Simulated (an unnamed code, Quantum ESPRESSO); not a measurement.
# K2Te (Fm-3m): third-order response, part 3 of 3

Which lines does K2Te (Fm-3m) show in Raman and infrared spectra?

Quantum ESPRESSO 8.0 development, patched; DFT LDA, scalar-relativistic, plane waves, PseudoDojo norm-conserving pseudopotentials.

So far. Step 6 (Modes with the sum rule): The rule moves no optical mode by more than 0.1 cm⁻¹. Step 8 (Modes along a direction of q (1 0 0)): The field moves one mode, from 115 to 145 cm⁻¹; the others stay.

The database entry behind the starting cell differs from later determinations by our own check (0.1 to 0.3 % short, probably kX units), so it need not match the best structure at ambient conditions.

## 9. Cross-check with the unnamed code

The same cell goes through another code at the same cutoff. The files are of one family, but the unnamed code's library holds files of its own making for some heavy elements, so those for Te may differ. Its k mesh is centred on Γ.

This step: DFT LDA, scalar-relativistic, plane waves, norm-conserving pseudopotentials of its library (PseudoDojo's, some remade) (unnamed code).

input.yaml reads:

```yaml
crystal:
  lattice:
    - [-3.9614327789, 0.0, 3.9614327789]
    - [0.0, 3.9614327789, 3.9614327789]
    - [-3.9614327789, 3.9614327789, 0.0]
  atoms:
    - { symbol: K, position: [0.75, 0.75, 0.75] }
    - { symbol: K, position: [0.25, 0.25, 0.25] }
    - { symbol: Te, position: [0.0, 0.0, 0.0] }
kpoints:
  mp_grid: { grid: [6, 6, 6] }
hamiltonian:
  xc: lda
  pseudopotentials: { kind: nc, accuracy: standard }
scf:
  occupations: { method: fixed }
output:
  eigenvalues: true
basis:
  ecutwfc: 1115.667
phonons:
  method: dfpt
  dielectric: true
  rigid_motions: translations
  raman: true
```

Launch:

```console
$ dft run input.yaml --threads 4 --pin off --max-ram 16384MiB --backend cpu --events-out ev --progress --plain --runs-dir out
```

The program printed:

```text
Warning: basis.ecutwfc = 1115.667 eV is below the records' recommended 1120 eV, and the density's cutoff is lower with it unless basis.ecutrho_ratio is high enough to keep the records' density cutoff: compare with a run at a higher cutoff
Engine: dft, aarch64-unknown-linux-gnu
Pseudopotentials: kind: nc
Pseudopotential: K, nc, valence charge 9, recommended cutoff 979.609905 eV (normal), K.nc.paw (PseudoDojo's, or run here from an input of PseudoDojo's; its table is named by hamiltonian.pseudopotentials.accuracy)
Pseudopotential: Te, nc, valence charge 16, recommended cutoff 1120 eV (normal), Te.nc.paw (PseudoDojo's, or run here from an input of PseudoDojo's; its table is named by hamiltonian.pseudopotentials.accuracy)
Functional definition: SPW92
  exchange = slater_x
  correlation = pw_c
Crystal: 3 atoms, lattice volume = 124.333 Å³
Basis set: ecut = 1115.667 eV, 10489 PW (Γ), exchange–correlation on 128×128×128 points (8 copies of the dense FFT grid, shifted against one another)
Bands: 21, of which v1, the nominal top of the filled ones, is band 17 counted from 1 (16 counted from 0)
Symmetry: 48 space group operations
k-points: 46 of 216 (irreducible under 4 space group operations, time reversal used)
Non-local potential: K, projectors of the file, l = 0: 2, l = 1: 2, l = 2: 2
Non-local potential: Te, projectors of the file, l = 0: 3, l = 1: 2, l = 2: 2, l = 3: 2
Initial density: superposition of atomic densities (chi_scale 0.1, normalization cell, long waves kept (reshape's long-wave potential 0.00 eV rms))
Initial wavefunctions: pseudopotential atomic-orbital guess
Functional: x = slater, c = lda
SCF iter   1: F=—  HF=-4477.620138 eV  |F-HF|=—  |Δ(HF+E_count)|=         —  Δρ=3.40e-2  dr2=2.13e0  ethr=3.10e-3  ⟨swp⟩=7.0  Hψ=4480  notcnv=0  defer=71
preconditioner: auto → none  [insulator: Δε(μ)=1.742 eV  Ē_g=13.703 eV  n_scr=14 (ndim 8)  ℏωp=14.9 eV  f_vac=0.022  ε∞_Penn≈2.2]
SCF iter   2: F=—  HF=-4476.762967 eV  |F-HF|=—  |Δ(HF+E_count)|=   8.57e-1  Δρ=8.65e-3  dr2=1.99e-1  ethr=3.10e-3  ⟨swp⟩=4.2  Hψ=2583  notcnv=0  defer=72
SCF iter   3: F=—  HF=-4476.715955 eV  |F-HF|=—  |Δ(HF+E_count)|=   4.70e-2  Δρ=4.12e-3  dr2=2.42e-2  ethr=5.85e-4  ⟨swp⟩=2.8  Hψ=1295  notcnv=0  defer=84
SCF iter   4: F=—  HF=-4476.712580 eV  |F-HF|=—  |Δ(HF+E_count)|=   3.38e-3  Δρ=1.11e-3  dr2=2.39e-3  ethr=7.11e-5  ⟨swp⟩=2.0  Hψ=1119  notcnv=0  defer=87
SCF iter   5: F=—  HF=-4476.712487 eV  |F-HF|=—  |Δ(HF+E_count)|=   9.22e-5  Δρ=2.01e-4  dr2=4.32e-5  ethr=7.03e-6  ⟨swp⟩=3.3  Hψ=1876  notcnv=0  defer=89
SCF iter   6: F=—  HF=-4476.712495 eV  |F-HF|=—  |Δ(HF+E_count)|=   7.55e-6  Δρ=3.98e-5  dr2=1.24e-6  ethr=1.27e-7  ⟨swp⟩=2.3  Hψ=1343  notcnv=0  defer=87
SCF iter   7: F=—  HF=-4476.712199 eV  |F-HF|=—  |Δ(HF+E_count)|=   2.96e-4  Δρ=8.25e-6  dr2=3.18e-8  ethr=3.65e-9  ⟨swp⟩=2.0  Hψ=1748  notcnv=0  defer=80
SCF iter   8: F=—  HF=-4476.712199 eV  |F-HF|=—  |Δ(HF+E_count)|=   1.27e-9  Δρ=1.12e-6  dr2=5.48e-10  ethr=9.36e-11  ⟨swp⟩=2.4  Hψ=1767  notcnv=0  defer=80
SCF iter   9: F=-4476.712199 eV  HF=-4476.712199 eV  |F-HF|=4.55e-12  |Δ(HF+E_count)|=  8.37e-11  Δρ=6.79e-8  dr2=6.96e-12  ethr=1.00e-12  ⟨swp⟩=17.7  Hψ=9785  notcnv=0
SCF 1 converged in 9 iterations: F = -4476.712199 eV  dr2 = 6.96e-12
NSCF: frozen V_eff on 3 k-points
DFPT response loops at Γ: preconditioner auto → none (the input reference at scf.mixing.eps_inf says where Resta's filter doesn't serve); β = 0.50; Broyden in place of MSR1
── the response to a field inside a basis, on 6×6×6 k-points: an SCF that follows is theirs, and a resumed run solves both again ──
Bands: 18, of which v1, the nominal top of the filled ones, is band 17 counted from 1 (16 counted from 0)
k-points: 28
Initial density: handed on by an earlier stage of this run
Initial wavefunctions: pseudopotential atomic-orbital guess (no wavefunctions were taken with the density)
Eigensolver: Dense (28 Hₖ)
SCF iter   1: F=—  HF=-4476.705742 eV  |F-HF|=—  |Δ(HF+E_count)|=         —  Δρ=5.34e-5  dr2=4.85e-7  ethr=1.00e-1
preconditioner: auto → none  [insulator: Δε(μ)=2.224 eV  Ē_g=12.099 eV  n_scr=14 (ndim 8)  ℏωp=14.9 eV  f_vac=0.165  ε∞_Penn≈2.5]
SCF iter   2: F=—  HF=-4476.705742 eV  |F-HF|=—  |Δ(HF+E_count)|=   5.62e-8  Δρ=2.58e-5  dr2=9.15e-8  ethr=1.43e-9
SCF iter   3: F=—  HF=-4476.705742 eV  |F-HF|=—  |Δ(HF+E_count)|=   4.34e-8  Δρ=3.27e-6  dr2=5.15e-9  ethr=2.69e-10
SCF iter   4: F=—  HF=-4476.705742 eV  |F-HF|=—  |Δ(HF+E_count)|=  4.67e-10  Δρ=6.56e-7  dr2=3.89e-10  ethr=1.51e-11
SCF iter   5: F=-4476.705742 eV  HF=-4476.705742 eV  |F-HF|=5.46e-12  |Δ(HF+E_count)|=  7.46e-11  Δρ=1.08e-7  dr2=7.95e-12  ethr=1.14e-12
SCF 1 converged in 5 iterations: F = -4476.705742 eV  dr2 = 7.95e-12
DFPT response loops at Γ: mixed as the last ones told, above
DFPT response loops at Γ: mixed as the last ones told, above
SCF converged after 9 iterations
Free energy (F): -4476.712199 eV
Harris-Foulkes:  -4476.712199 eV  (|F-HF|=4.55e-12)
Internal energy: -4476.712199 eV  (E = F + TS)
E sigma→0 (E₀):  -4476.712199 eV
Fermi energy:    2.973014 eV
--- Per-component energies (eV) ---
  E_band       = -528.395555
  E_kinetic    = 2102.706163
  E_local      = -4068.649229  (includes V_loc(G=0)·N_el)
  E_nonlocal   = -550.032226
  E_hartree    = 1358.854648
  E_xc         = -997.830422
  E_vxc        = -730.129675  (∫ρ·V_xc dr)
  E_ewald      = -2321.761132
  E_smearing   = -0.000000  (= −TS)
  E_closure    = 0.000000  (closes the sum)
  Σ components = -4476.712199   (vs F -4476.712199, Δ=0.00e0)
--- Band table (eV; the first three rows and the last of 46) ---
  k-point 0: bands = [... 13 lower, -5.7277, 2.8694, 2.8694, 2.8694, 5.1210, 7.8420, 7.8420, 9.7067]
  k-point 1: bands = [... 13 lower, -5.6806, 2.6000, 2.8929, 2.8929, 5.7057, 7.8370, 7.8370, 9.3030]
  k-point 2: bands = [... 13 lower, -5.5882, 2.2725, 2.9394, 2.9394, 6.6261, 7.8862, 7.8862, 8.2288]
  k-point 45: bands = [... 13 lower, -5.4914, 2.0662, 2.9663, 2.9663, 5.9549, 7.2449, 8.8916, 9.6567]
--- Phonons (Γ-DFPT): 2 representative perturbations + reference, on 46 of 216 k-points (Σ response iterations 8) ---
  k mesh reduced under 4 symmetry operations, with k and −k counted as one. Each operation leaves every solved perturbation unchanged. A smaller set is not considered because the run solves the response to a homogeneous field
  ASR residual: 1.960e-4 → 0.000e0 eV/Å²; symmetrization residual: 4.338e-6 eV/Å²
  ASR residual per site (eV/Å²): 1.96e-4 1.96e-4 6.90e-5
  Γ frequencies (cm⁻¹): 0.00 0.00 0.00 114.74 114.74 114.74 117.56 117.56 117.56
  ε∞ (high-frequency dielectric tensor):
        3.611768    -0.000000     0.000000
       -0.000000     3.611768    -0.000000
        0.000000    -0.000000     3.611768
  ε⁰ (static dielectric tensor: ions relaxed, cell fixed):
        5.753155     0.000000    -0.000000
        0.000000     5.753155    -0.000000
       -0.000000    -0.000000     5.753155
  ε⁰ − ε∞ (ionic part):
        2.141388     0.000000    -0.000000
        0.000000     2.141388    -0.000000
       -0.000000    -0.000000     2.141388
  softest optical mode at Γ: 114.74 cm⁻¹; the repairs (sum rule, projections) moved no ω² at Γ by more than (1.28 cm⁻¹)²
  Born effective charges Z* (e; rows j = field, columns β = displacement):
    site 0:
         0.92921    0.00000   -0.00000
        -0.00000    0.92921   -0.00000
        -0.00000    0.00000    0.92921
    site 1:
         0.92921    0.00000   -0.00000
         0.00000    0.92921   -0.00000
         0.00000    0.00000    0.92921
    site 2:
        -1.85841   -0.00000    0.00000
         0.00000   -1.85841    0.00000
         0.00000   -0.00000   -1.85841
  Z* charge neutrality: 2.744e-4 e pre-enforcement
  solved inside a basis spanned on kpoints, on 6×6×6 k-points transformed towards the longest dipole: ε∞ is read to err by 8.7e-3, Z* by 1.7e-2 e (field_mesh: kpoints solves on kpoints); Z* is corrected for what the basis lacks
  Raman tensors (in the event stream and the table raman_tensors.tsv): an entry may err by 1.5e-2 Å², one of the second-order susceptibility by 8.8e-20 pm/V (basis, points and sum rule); their sum over the sites missed zero by 5.921e-16 Å² ahead of its enforcement
  optical modes at Γ without the LO–TO term, one row a degenerate level:
      ω (cm⁻¹)  modes    IR ((D/Å)²/amu)  static Raman (Å⁴/amu)  depolarisation
        114.74      3             4.9302                 0.0000               —
        117.56      3             0.0000                 0.0217           0.750
  optical modes at Γ + LO–TO along q̂ = [1.0000, 0.0000, 0.0000]:
      ω (cm⁻¹)  modes    IR ((D/Å)²/amu)  static Raman (Å⁴/amu)  depolarisation
        114.74      2             3.2868                 0.0000               —
        117.56      3             0.0000                 0.0217           0.750
        144.81      1             1.6434                 0.0000               —
  optical modes at Γ + LO–TO along q̂ = [0.0000, 1.0000, 0.0000]:
      ω (cm⁻¹)  modes    IR ((D/Å)²/amu)  static Raman (Å⁴/amu)  depolarisation
        114.74      2             3.2868                 0.0000               —
        117.56      3             0.0000                 0.0217           0.750
        144.81      1             1.6434                 0.0000               —
  optical modes at Γ + LO–TO along q̂ = [0.0000, 0.0000, 1.0000]:
      ω (cm⁻¹)  modes    IR ((D/Å)²/amu)  static Raman (Å⁴/amu)  depolarisation
        114.74      2             3.2868                 0.0000               —
        117.56      3             0.0000                 0.0217           0.750
        144.81      1             1.6434                 0.0000               —
```

It took 5.5 min on 4 threads of Arm Neoverse V1, shared host; peak memory 3.2 GiB; 22 min of CPU time.

Numbers from this step:

```yaml
sum_rule_residual_before_enforcement: 1.96e-4 eV/Å²
miss_of_the_charge_sum_rule: 2.74e-4 e
estimated_error_of_the_dielectric_tensor: 0.008727
estimated_error_of_the_born_charges: 0.01734 e
lowest_optical_zone_centre_mode: 114.7 cm⁻¹
mean_high_frequency_dielectric_constant: 3.612
largest_born_charge_in_size_third_of_the_trace: 1.858 e
mean_static_dielectric_constant: 5.753
```

Transverse modes. Lines of the infrared spectrum (strongest = 100):

```csv
position (cm⁻¹),label,"IR intensity ((D/Å)²/amu), degenerate modes summed, relative"
115,T1u,100
118,T2g,0.0
```

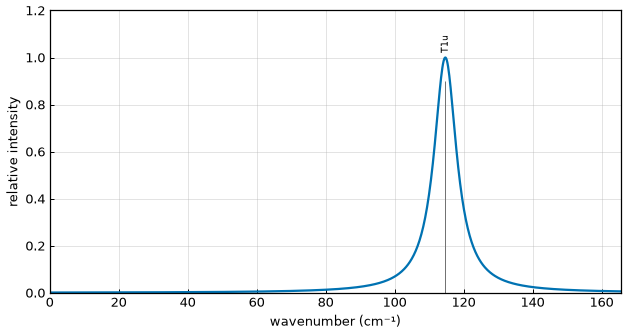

The infrared spectrum, broadened with Lorentzians of width 8 cm⁻¹; bars mark the lines.

Activity x (w_L - w)^4 (n + 1)/w, 532 nm, 300 K. Raman lines, with heights relative to the strongest:

```csv
position (cm⁻¹),label,"Stokes intensity, strongest 100"
115,T1u,0.0
118,T2g,100
```

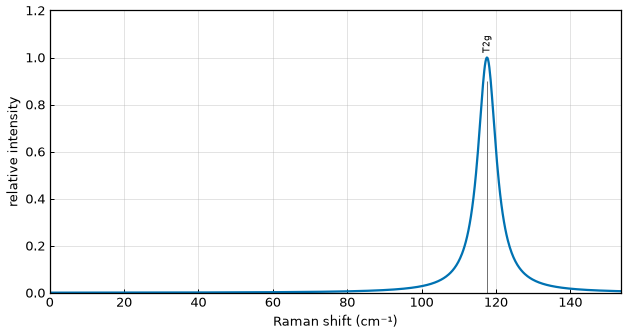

The Raman spectrum, broadened with Lorentzians of width 6 cm⁻¹; bars mark the lines.

## 10. Side by side: QE PseudoDojo and the unnamed code, library NC

Numbers from this step:

- root-mean-square difference: 0.04 cm⁻¹
- largest difference: 0.04 cm⁻¹

Frequencies side by side, by row:

```csv
q (reciprocal lattice),mode,QE PseudoDojo (cm⁻¹),"unnamed code, library NC (cm⁻¹)"
0 0 0,1,0,0
0 0 0,2,0,0
0 0 0,3,0,0
0 0 0,4,114.8,114.7
0 0 0,5,114.8,114.7
0 0 0,6,114.8,114.7
0 0 0,7,117.6,117.6
0 0 0,8,117.6,117.6
0 0 0,9,117.6,117.6
```

The two runs side by side. Further quantities:

```csv
quantity,QE PseudoDojo,"unnamed code, library NC"
mean ε∞,3.615,3.612
"largest Born charge in size (e; the first before, the second after the charge sum rule)",1.859,1.858
summed IR intensity ((D/Å)²/amu),4.93,4.93
summed Raman activity (Å⁴/amu),0.02,0.02
```

At the zone centre the largest difference (acoustic modes at Γ apart) is 0.03 % of the highest mode.

## 11. Summary of results

| Item | Value |
| --- | --- |
| space group after relaxation | Fm-3m |
| volume per atom | 41.4 Å³ |
| gap on the k-mesh | 2.15 eV |
| highest optical zone-centre mode (no LO-TO term) | 117.6 cm⁻¹ |
| lowest optical zone-centre mode | 114.8 cm⁻¹ |
| highest mode moved by the LO-TO term | 144.8 cm⁻¹ |
| mean high-frequency dielectric constant | 3.61 |
| largest Born charge in size (third of the trace) | 1.86 e |
| mean static dielectric constant | 5.75 |
| imaginary optical modes at the zone centre (no q mesh in this session) | none |
| largest difference from the unnamed code, library NC | 0.04 cm⁻¹ |

What this shows: The largest Raman activity of K2Te (Fm-3m) lies at 118 cm⁻¹ and the strongest infrared line at 115 cm⁻¹ (transverse modes). At the LDA level the optical modes of K2Te (Fm-3m) at the zone centre (no LO-TO term) run from 115 to 118 cm⁻¹. Along the directions run, the highest mode that the macroscopic field moves lies at 145 cm⁻¹. Lattice motion raises the mean dielectric constant from 3.615 to 5.755. The Raman intensities rest on static tensors of the transverse modes; green light lies near or above this gap, where resonance changes them. The Born charge of K is 0.9288 e against a formal charge of +1, close to the ionic value. Of the 6 optical modes, 3 are infrared active alone and 3 are Raman active alone; inversion symmetry keeps the two sets apart. QE PseudoDojo and the unnamed code, library NC agree to 0.04 cm⁻¹ (0.03 % of the highest mode compared) on all solved modes but the acoustic ones at Γ, without the LO-TO term. These are harmonic frequencies at zero temperature: anharmonic shifts and linewidths and thermal expansion are left out. Spin-orbit coupling is left out, which can matter for the heavy elements here. The total energies of the two programs lie far apart, so at least one potential file in the unnamed code's library differs from the published one read by the first program. The build is a development version in which the Raman tensors of release 7.5 are mended; dynmat.x leaves out the electro-optic term of LO lines.

[Host names and launcher messages were left out of these logs when they were recorded.]

[Logs are printed without paths, hosts, clocks, repeated set-up lines and the standing remarks that a program may print on its own settings, such as how far it seeks lower states.]

[Hosts, paths, dates, database ids (printed as entryN), source tags and the programs' standing remarks are cut or masked in the printed files.]
